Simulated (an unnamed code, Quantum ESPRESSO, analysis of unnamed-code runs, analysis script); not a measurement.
# Al_i (6-fold void) in AlN (P6_3mc): one cell, two programs (unnamed code and Quantum ESPRESSO), part 2 of 2

Aim: the levels of Al_i (6-fold void) in AlN (P6_3mc) from two independent programs, on the same model: a cell of 72 host atoms with 1 Al put in. One script applies the same correction to both.

The unnamed code and Quantum ESPRESSO ; two programs on one cell.

So far: Set-up; the unnamed code: the charge states.

## 3. Quantum ESPRESSO: the charge states

Level of this step: Quantum ESPRESSO plane-wave DFT, PBEsol, GBRV 1.5 PBEsol potentials; relaxation of all atoms of a defect supercell at fixed charge in a uniform background (Quantum ESPRESSO).

Each charge needs its own total energy at its own relaxed structure. Quantum ESPRESSO starts from the structures that the unnamed code relaxed in the same cell. A uniform background keeps charged cells neutral.

Method: Quantum ESPRESSO plane-wave DFT, PBEsol, GBRV 1.5 PBEsol potentials. One state in full; the table below says how the others differ.

pw.in

```
&CONTROL
  calculation = 'relax'
  prefix = 'pwscf'
  outdir = './tmp'
  pseudo_dir = './pseudo'
  tprnfor = .true.
  disk_io = 'low'
  nstep = 70
  forc_conv_thr = 0.00078
  etot_conv_thr = 0.0001
/
&SYSTEM
  ibrav = 0
  nat = 73
  ntyp = 2
  ecutwfc = 40
  ecutrho = 324
  nbnd = 149
  occupations = 'fixed'
  tot_charge = 1
  nosym = .true.
/
&ELECTRONS
  conv_thr = 7d-08
  electron_maxstep = 100
  mixing_beta = 0.5
/
&IONS
  ion_dynamics = 'bfgs'
/
ATOMIC_SPECIES
Al    26.9815 al_pbesol_v1.uspp.F.UPF
N     14.0070 n_pbesol_v1.2.uspp.F.UPF
CELL_PARAMETERS angstrom
   9.3449669604   -0.0000000009    0.0000000000
  -4.6724836302    8.0929788684    0.0000000000
   0.0000000000    0.0000000000    9.9778324024
ATOMIC_POSITIONS crystal
Al     0.2225184339    0.1119748625    0.2488669339
Al     0.1114365049    0.2222929379    0.4979845509
[... 30 atom lines left out ...]
Al     0.5606670465    0.4544875398    0.2192907367
[... 1 atom line left out ...]
N      0.5594283081    0.4531948991    0.4581257431
N      0.4281259471    0.5474952883    0.1720069098
[... 4 atom lines left out ...]
Al     0.5601004376    0.7733536059    0.2202339791
[... 1 atom line left out ...]
N      0.5593738567    0.7736655412    0.4566779411
[... 14 atom lines left out ...]
Al     0.7886914496    0.5450977318    0.5205002976
[... 1 atom line left out ...]
N      0.7869746274    0.5485923048    0.1726664157
[... 4 atom lines left out ...]
Al     0.8806148420    0.7739087933    0.2217555241
Al     0.7889902885    0.9111379050    0.5201521365
N      0.8803739741    0.7742670943    0.4558580782
N      0.7863513591    0.9051177257    0.1730203220
[... 4 atom lines left out ...]
Al     0.6655551938    0.6660740883    0.3848583149
K_POINTS crystal
1
0.25 0.25 0.25 1.0
```

pp_potential.in

```
&INPUTPP
  prefix = 'pwscf'
  outdir = './tmp'
  filplot = 'potential.dat'
  plot_num = 11
/
&PLOT
  nfile = 1
  filepp(1) = 'potential.dat'
  iflag = 3
  output_format = 6
  fileout = 'potential.cube'
/
```

Launch:

```
> OMP_NUM_THREADS=1 mpirun -n 4 pw.x -in pw.in > pw.out
> OMP_NUM_THREADS=1 mpirun -n 4 pp.x -in pp_potential.in > pp_potential.out
```

The log of the run:

```text
[shortened: banners, details of potentials and solvers, and blank lines are left out]
     bravais-lattice index     =            0
     lattice parameter (alat)  =      17.6594  a.u.
     unit-cell volume          =    5092.3586 (a.u.)^3
     number of atoms/cell      =           73
     number of atomic types    =            2
     number of electrons       =       290.00
     number of Kohn-Sham states=          149
     kinetic-energy cutoff     =      40.0000  Ry
     charge density cutoff     =     324.0000  Ry
     scf convergence threshold =      7.0E-08
     mixing beta               =       0.5000
     number of iterations used =            8  plain     mixing
     energy convergence thresh.=      1.0E-04
     force convergence thresh. =      7.8E-04
     Exchange-correlation= SLA  PW   PSX  PSC
                           (   1   4  10   8   0   0   0)
     nstep                     =           70
     crystal axes: (cart. coord. in units of alat)
               a(1) = (   1.000000  -0.000000   0.000000 )
[...]
new trust radius        =       0.0026769421 bohr
[...]
ATOMIC_POSITIONS (crystal)
Al               0.2225270291        0.1119778225        0.2488768968
[...]
Self-consistent Calculation
[...]
k = 0.2500 0.4330 0.2341 ( 21770 PWs)   bands (ev):
    -7.9426  -7.5930  -7.4241  -7.3524  -7.0884  -6.9772  -6.6990  -6.6763
[...]
highest occupied, lowest unoccupied level (ev):    10.1732   11.9153
!    total energy              =    -977.85090649 Ry
[...]
convergence has been achieved in   6 iterations
     Forces acting on atoms (cartesian axes, Ry/au):
     atom    1 type  1   force =    -0.00004123    0.00003947   -0.00000897
[...]
Total force =     0.001890     Total SCF correction =     0.000021
[...]
bfgs converged in   3 scf cycles and   2 bfgs steps
[...]
End of BFGS Geometry Optimization
     Final energy             =    -977.8509064905 Ry
[...]
ATOMIC_POSITIONS (crystal)
Al               0.2225347270        0.1119806781        0.2488878482
[...]
JOB DONE.
```

Hardware: 4 MPI ranks of Intel Xeon Platinum 8488C (Sapphire Rapids), shared host.

The runs, on 4 MPI ranks of Intel Xeon Platinum 8488C (Sapphire Rapids), shared host:

```
charge  moment held (μB)                k-points  occupations    outcome  force calls  largest force component (eV/Å)
    +1           no spin  one point at (¼, ¼, ¼)        fixed  converged            3                           0.017
    +3           no spin  one point at (¼, ¼, ¼)        fixed  converged            2                           0.015
    +2                 1  one point at (¼, ¼, ¼)        fixed  converged            3                           0.012
     0                 1  one point at (¼, ¼, ¼)        fixed  converged            2                           0.016
```

## 4. Corrections

A charged cell interacts with its periodic copies and the background. The energy of a point charge, screened by the host's static dielectric constant, removes the leading part. The potential at far atoms (Gaussian weight of 0.7 Å), less the host's and less the model's, gives a shift, which enters times the charge. Each program has its own host run, band edges and elemental references.

unnamed code, by state, in eV:

```
charge  moment (μB)  energy over the host, electrons at the valence top  point-charge term  shift at far sites  its spread  correction
    +1            0                                            -519.416              0.261               0.110       0.090       0.371
    +3            0                                            -527.285              2.348               0.094       0.052       2.630
    +2            1                                            -523.109              1.044               0.100       0.058       1.245
     0            1                                            -515.091              0.000               0.157       0.106       0.000
```

Quantum ESPRESSO, by state, in eV:

```
charge  moment (μB)  energy over the host, electrons at the valence top  point-charge term  shift at far sites  its spread  correction
    +1            0                                             -85.468              0.261               0.090       0.095       0.351
    +3            0                                             -93.285              2.348               0.082       0.062       2.594
    +2            1                                             -89.145              1.044               0.083       0.063       1.210
     0            1                                             -81.163              0.000               0.139       0.112       0.000
```

## 5. Side by side

Gap and levels in eV, each from its own valence top; in brackets without the correction:

```
         program    gap        (+3/+2)        (+2/+1)         (+1/0)
         unnamed  4.084  2.790 (4.176)  2.819 (3.693)  3.955 (4.326)
Quantum ESPRESSO  4.075  2.756 (4.140)  2.819 (3.678)  3.953 (4.304)
```

Formation energies in eV, Fermi level at the valence top, the exchanged atoms taken from or given to their elements:

```
charge  unnamed  Quantum ESPRESSO  difference
    +3  -0.109            -0.011       0.098
    +2   2.681             2.744       0.063
    +1   5.500             5.563       0.063
     0   9.455             9.516       0.061
```

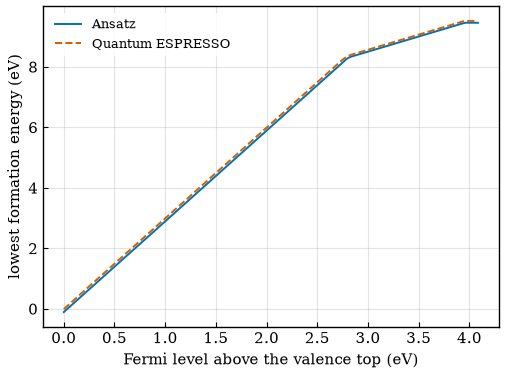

Lowest formation energy against the Fermi level, by program.

## 6. What came out

```
difference in the gap                    : 0.009 eV
largest difference in a level            : 0.034 eV
largest difference in a formation energy : 0.098 eV
```

**Reading.** The corrected levels differ by at most 0.034 eV, at (+3/+2), the gaps by 0.009 eV and the formation energies by 0.098 eV. The unnamed code gives (+2/+1) at 2.82 eV above the valence top and, in doubt (see the remarks), (+3/+2) at 2.79 and (+1/0) at 3.95 eV, in a gap of 4.08 eV (charges 0 to +3 were run). Quantum ESPRESSO gives (+2/+1) at 2.82 eV above the valence top and, in doubt (see the remarks), (+3/+2) at 2.76 and (+1/0) at 3.95 eV, in a gap of 4.08 eV (charges 0 to +3 were run). From the first structures the second relaxations gained under 0.001 eV. The remarks that follow take the numbers of the unnamed code. (+3/+2) stands at 2.79 eV corrected and at 4.02 eV with the shift of the neutral cell alone and (+1/0) stands at 3.95 eV corrected and at 4.17 eV with the shift of the neutral cell alone; the second value is within 0.25 eV of a band edge or past it. The correction assumes a bound carrier. (+1/0) lies within 0.15 eV of a band edge, inside the error of the method. At this k-point the host supercell misses the unit cell's energy on a dense mesh by 0.016 eV an atom, so the levels may move on a mesh. The largest move off an ideal site is 0.3 Å at charge +3 and 0.9 Å at 0; each charge was relaxed from one start, so a lower structure may have been missed. The potential shift scatters over the far sites; times the charge that is up to 0.16 eV, a measure of how far the corrections hold. Under Al-rich conditions the lowest formation energy of the charges run is negative for Fermi levels from 0.00 to 0.04 eV. Where the chemical potentials rest on the N2 molecule, as in the limit rich in that element, it is taken at 0 K, with no correction of the binding and no zero-point energy. Core time for the states listed: 17 min with the unnamed code, the first from displaced ideal sites and the others chained to it, on shared hosts. Agreement tests the programs, not the model: both share the functional (unnamed code's PAW files were made with PBE), the cell, the sampling and the correction. Keep in mind: one k-point off the zone centre stands for the whole zone; the host was not tested for a distortion of lower energy; PBEsol makes the gap too small and tends to spread out bound carriers.

[Logs are printed without paths, hosts, clocks, repeated set-up lines and the standing remarks that a program may print on its own settings, such as how far it seeks lower states.]

[Hosts, paths, dates, database ids (printed as entryN), source tags and the programs' standing remarks are cut or masked in the printed files.]

[Where a table of states has a column of steps, it counts the stored structures, which are thinned; the runs took as many ionic steps or more.]

[For some hosts the program warned that the k-mesh of the response run may be too coarse for force constants and the static dielectric constant; such warnings are not shown here.]

[This study's Quantum ESPRESSO runs used version 7.5.]
